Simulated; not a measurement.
# Single-point calculation, with input and output: TiO$_{2}$ (charge −6)

The run: single-point calculation of TiO$_{2}$ (C2/m, 3 atoms in the cell, total charge −6). Method and program: DFT, LDA, dispersion d3bj, plane waves, PAW, PAW set soft_1, no spin polarisation.

The structure derives from a Materials Project entry. Some settings of this run were made unusual or wrong on purpose. Figures and captions count atoms from 1; the log counts them from 0 in places.

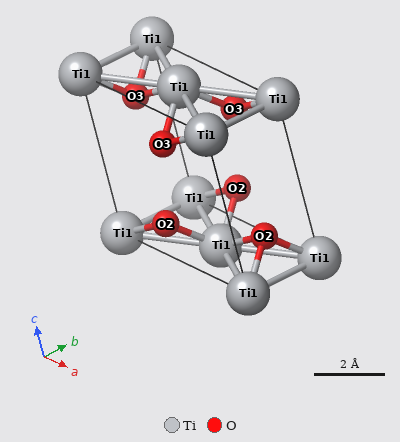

The structure (ball-and-stick view of the cell 2 times as large as that of the calculation, set on its symmetry axes, seen at an oblique angle; atoms are numbered from 1 in the order of the input). Near neighbours in the crystal (not all of them lie inside the picture): Ti has 6 O at 1.93 to 2.01 Å and 6 Ti at 2.92 Å; O has 3 Ti at 1.93 to 2.01 Å.

Input file
```yaml
crystal:
  lattice:
    - [1.4591062707, 0.842415398, 4.5582813617]
    - [-1.4591062707, 0.842415398, 4.5582813617]
    - [0.0, -1.6848307965, 4.5582813616]
  atoms:
    - { symbol: Ti, position: [0.0, 0.0, 0.0] }
    - { symbol: O, position: [0.5818607642, 0.5818607642, 0.6180661803] }
    - { symbol: O, position: [0.4181392358, 0.4181392358, 0.3819338197] }
basis:
  ecutwfc: 520.0
kpoints:
  mp_grid: { grid: [12, 12, 12] }
hamiltonian:
  xc: lda
  pseudopotentials: { kind: paw, paw: { folder: soft_1 } }
  dispersion: d3bj
scf:
  occupations: { method: gaussian, width: 0.05 }
  max_iter: 100
output:
  forces: true
  eigenvalues: true
  stress: true
total_charge: -6
```

Machine: 1 thread of Arm Neoverse N1, 98 GiB of memory available, shared host.

Run as:
```bash
dft run input.yaml --threads 1 --pin off --max-ram 2048MiB --backend cpu --events-out ev --progress --plain --runs-dir out
```

The program's output
```
Warning: [file] the record states the generating functional pbe (its physics header spells it `PBE`), which answers neither for hamiltonian.xc's functional nor for the lda family's — results may be inconsistent (PPs are generated against a specific XC)
Warning: [file] the record states the generating functional pbe (its physics header spells it `PBE`), which answers neither for hamiltonian.xc's functional nor for the lda family's — results may be inconsistent (PPs are generated against a specific XC)
Warning: the engine holds no damping parameters fitted to this dispersion correction and functional, so the run takes those fitted to pbe (hamiltonian.dispersion, under Limitations)
basis.fft_grid_basis auto: the FFT boxes are laid along the combinations [[1, 0, -1], [0, 1, -1], [0, 0, 1]] of the cell's own vectors, 2.918, 2.918 and 4.860 Å long. The dense box has 24×24×40 points. Along the cell's own vectors, as sized, it would have 40×40×40, 2.78 times as many. basis.fft_grid_basis: typed keeps the cell's own vectors: state it where this run's energies or levels are differenced outside the engine with another run's, or held beside a run that keeps those vectors.
Engine: dft, aarch64-unknown-linux-gnu
Pseudopotentials: kind: paw
Pseudopotential: Ti, paw, valence charge 12, recommended cutoff 420 eV (normal), [file]
Pseudopotential: O, paw, valence charge 6, recommended cutoff 420 eV (normal), [file]
Functional definition: SPW92
  exchange = slater_x
  correlation = pw_c
Crystal: 3 atoms, lattice volume = 33.618 Å³
Basis set: ecut = 520 eV, 905 PW (Γ), FFT grids on a1−a3, a2−a3, a3
Bands: 19, of which v1, the nominal top of the filled ones, is band 15 counted from 1 (14 counted from 0)
Symmetry: 4 space group operations
Space group: C2/m (ITA 12), of the structure as read, at distance tolerance 3.2e-5 Å
k-points: 476 of 1728
Non-local potential: Ti, projectors of the file, l = 0: 3, l = 1: 2, l = 2: 3, l = 3: 1
Non-local potential: O, projectors of the file, l = 0: 2, l = 1: 2, l = 2: 1
PAW form: soft (Blöchl's): semilocal exchange-correlation on the pseudo side does not see the compensation charge
PAW frozen core: Ti, regenerated for the run's functional, and the local potential with it (the file was generated under x = pbe(κ = 0.804, μ = 0.2195149727645171), c = pbe(β = 0.06672455060314922))
PAW frozen core: O, regenerated for the run's functional, and the local potential with it (the file was generated under x = pbe(κ = 0.804, μ = 0.2195149727645171), c = pbe(β = 0.06672455060314922))
PAW one-centre angular grid: Ti, 590 points (default); XC on 64 Gauss nodes
PAW one-centre angular grid: O, 110 points (default); XC on 64 Gauss nodes
Initial density: superposition of atomic densities (chi_scale 0.1, normalization cell, long waves kept (reshape's long-wave potential 0.05 eV rms))
Initial wavefunctions: pseudopotential atomic-orbital guess
Functional: x = slater, c = lda
SCF iter   1: F=—  HF=-3558.035399 eV  |F-HF|=—  |Δ(HF+E_count)|=         —  Δρ=7.17e-1  dr2=2.82e2  ethr=3.10e-3  ⟨swp⟩=5.8  Hψ=44220  notcnv=0
preconditioner: auto → LDOS  [metal: Δε(μ)=0.002 eV  Ē_g=16.836 eV  σ=0.050 eV  W_gap=0.02  n_scr=14 (ndim 8)  ℏωp=33.9 eV  f_vac=0.011  D(μ)=1.04/eV (n_scr^D=2)  β→1.0]
SCF iter   2: F=—  HF=-3583.271087 eV  |F-HF|=—  |Δ(HF+E_count)|=    2.52e1  Δρ=1.18e0  dr2=5.26e2  ethr=3.10e-3  ⟨swp⟩=7.7  Hψ=54538  notcnv=0  defer=56
preconditioner: auto → Kerker (q_TF=auto, 2.677 Å⁻¹)  [metal: Δε(μ)=0.000 eV  Ē_g=13.120 eV  σ=0.050 eV  W_gap=0.00  n_scr=14 (ndim 8)  ℏωp=30.0 eV  f_vac=0.006  D(μ)=2.91/eV (n_scr^D=28)  β→0.5]
SCF iter   3: F=—  HF=-3488.412596 eV  |F-HF|=—  |Δ(HF+E_count)|=    9.49e1  Δρ=2.37e-1  dr2=1.79e1  ethr=3.10e-3  ⟨swp⟩=6.2  Hψ=35088  notcnv=0  defer=6
SCF iter   4: F=—  HF=-3486.552346 eV  |F-HF|=—  |Δ(HF+E_count)|=    1.86e0  Δρ=9.18e-2  dr2=6.03e0  ethr=3.10e-3  ⟨swp⟩=4.8  Hψ=27210  notcnv=0  defer=7
SCF iter   5: F=—  HF=-3485.936322 eV  |F-HF|=—  |Δ(HF+E_count)|=   6.16e-1  Δρ=6.54e-2  dr2=1.70e0  ethr=3.10e-3  ⟨swp⟩=4.7  Hψ=24314  notcnv=0  defer=32
SCF iter   6: F=—  HF=-3485.842864 eV  |F-HF|=—  |Δ(HF+E_count)|=   9.35e-2  Δρ=5.16e-2  dr2=1.21e0  ethr=3.10e-3  ⟨swp⟩=1.2  Hψ=10806  notcnv=0  defer=15
SCF iter   7: F=—  HF=-3485.701725 eV  |F-HF|=—  |Δ(HF+E_count)|=   1.41e-1  Δρ=1.78e-2  dr2=1.33e-1  ethr=3.10e-3  ⟨swp⟩=2.5  Hψ=11409  notcnv=0  defer=18
SCF iter   8: F=—  HF=-3485.684037 eV  |F-HF|=—  |Δ(HF+E_count)|=   1.77e-2  Δρ=3.34e-3  dr2=3.42e-3  ethr=4.44e-4  ⟨swp⟩=2.6  Hψ=14995  notcnv=0  defer=28
SCF iter   9: F=—  HF=-3485.683283 eV  |F-HF|=—  |Δ(HF+E_count)|=   7.54e-4  Δρ=9.97e-4  dr2=7.13e-4  ethr=1.14e-5  ⟨swp⟩=2.3  Hψ=17664  notcnv=0  defer=28
SCF iter  10: F=—  HF=-3485.683177 eV  |F-HF|=—  |Δ(HF+E_count)|=   1.06e-4  Δρ=4.45e-4  dr2=1.41e-4  ethr=2.38e-6  ⟨swp⟩=1.1  Hψ=9055  notcnv=0  defer=27
SCF iter  11: F=—  HF=-3485.683145 eV  |F-HF|=—  |Δ(HF+E_count)|=   3.21e-5  Δρ=5.99e-5  dr2=2.44e-6  ethr=4.72e-7  ⟨swp⟩=2.4  Hψ=12312  notcnv=0  defer=27
SCF iter  12: F=—  HF=-3485.683142 eV  |F-HF|=—  |Δ(HF+E_count)|=   3.02e-6  Δρ=7.77e-6  dr2=1.52e-8  ethr=3.33e-10  ⟨swp⟩=6.2  Hψ=53466  notcnv=0
SCF iter  13: F=-3485.683142 eV  HF=-3485.683142 eV  |F-HF|=1.13e-9  |Δ(HF+E_count)|=   2.56e-9  Δρ=2.22e-6  dr2=1.73e-9  ethr=5.06e-11  ⟨swp⟩=1.9  Hψ=26759  notcnv=0
SCF 1 converged in 13 iterations: F = -3485.683142 eV  dr2 = 1.73e-9
  greatest PAW one-centre occupation: 1.006 electrons in one spin orbital (limit 2), on the Ti atom at site 0 (counted from 0), in its partial waves of l = 1
```

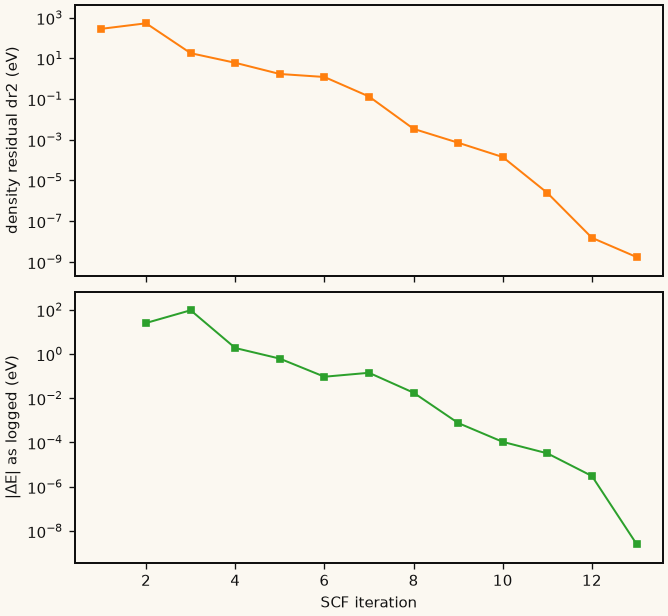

Convergence of the self-consistent field: density residual dr2 and size of the energy change against the SCF iteration. The residual falls almost steadily, with no more than small rises.

```
SCF converged after 13 iterations
Free energy (F): -3485.683142 eV
Harris-Foulkes:  -3485.683142 eV  (|F-HF|=1.13e-9)
Internal energy: -3485.680662 eV  (E = F + TS)
E sigma→0 (E₀):  -3485.681902 eV
Entropy (-TS):   -0.002480 eV (-0.827 meV/atom)
Fermi energy:    15.274274 eV
--- Per-component energies (eV) ---
  E_band       = -93.019457
  E_kinetic    = 758.268375
  E_local      = -2095.634932  (includes V_loc(G=0)·N_el)
  E_nonlocal   = 210.984004
  E_hartree    = 873.755468
  E_xc         = -320.516953
  E_vxc        = -410.588861  (∫ρ·V_xc dr)
  E_paw        = -1325.930375  (= ΣΔE_a)
  E_vpaw       = -303.558953  (= ΣTr[D̂ρ^β])
  E_aug_tail   = 0.000452  (compensation charges beyond the density's cutoff)
  E_ewald      = -1586.452350
  E_disp       = -0.674145  (pairwise vdW)
  E_core_change = 0.519794  (= ΣΔE_core)
  E_smearing   = -0.002480  (= −TS)
  E_closure    = -0.000000  (closes the sum)
  E_deformation_potential = -104.807887  (in the stress; not in F)
  Σ components = -3485.683142   (vs F -3485.683142, Δ=0.00e0)
--- Forces (eV/Å), atoms counted from 1 ---
  atom   1  Ti     0.00000000     0.00000000     0.00000000
  atom   2  O      0.00000000     0.95042291    -1.20487868
  atom   3  O      0.00000000    -0.95042291     1.20487868
  max |Σ_I F_I| component: 2.22e-16 eV/Å
--- Stress (GPa, compression-positive) ---
       -5.466939       0.000000       0.000000
        0.000000     -32.430016      -7.161990
        0.000000      -7.161990     -37.776158
  P = ⅓ Tr σ = -25.2244 GPa (-252.244 kbar)
--- Band table (eV; the first three rows and the last of 476) ---
  k-point 0: bands = ["-41.7345", "-19.1285", "-18.5435", "-18.4244", "-10.5665", "-7.8734", "1.3950", "4.3237", "4.3669", "6.6953", "6.8423", "7.0734", "11.7285", "13.6158", "14.0079", "15.0980", "17.2567", "17.8589", "18.6180"]
  k-point 1: bands = ["-41.7237", "-19.1044", "-18.5599", "-18.5293", "-10.4227", "-7.9363", "1.5455", "4.1904", "4.3706", "6.2927", "6.7424", "7.1501", "12.1082", "13.7952", "13.8824", "15.0934", "17.0767", "18.4895", "18.6215"]
  k-point 2: bands = ["-41.6941", "-19.0524", "-18.7860", "-18.6041", "-10.0446", "-8.1023", "1.9778", "3.8516", "4.4798", "5.2309", "6.5155", "7.3710", "12.7167", "13.8504", "14.2615", "15.0890", "17.0195", "18.6428", "19.6354"]
  k-point 475: bands = ["-41.7343", "-19.1551", "-18.5435", "-18.4244", "-10.1065", "-8.5216", "3.7985", "3.8699", "4.1727", "4.2185", "7.0427", "7.1131", "13.6376", "13.6756", "14.0522", "14.7539", "16.7445", "18.0950", "18.3581"]
```

Outcome

- outcome: converged
- space group (tolerance 0.01 Å): C2/m (12)
- electrons treated: 30
- free energy: −3485.6831 eV
- Fermi energy: 15.274 eV
- gap on the k-point mesh: none (metallic)
- pressure: −25.22 GPa
- largest force (length of the vector): 1.535 eV/Å
- wall time: 66 s
- peak memory: 0.56 GiB

Diagnosis

A setting was made wrong on purpose: a charge that the system can't hold (`total_charge`). The cell cannot bind or give up so many electrons; the background charge dominates. The run converged all the same; its numbers are those of the faulty input and shouldn't be used. Notes on the run: the PAW datasets were made with another functional; the dispersion correction has no parameters fitted for this combination and takes those fitted for PBE.
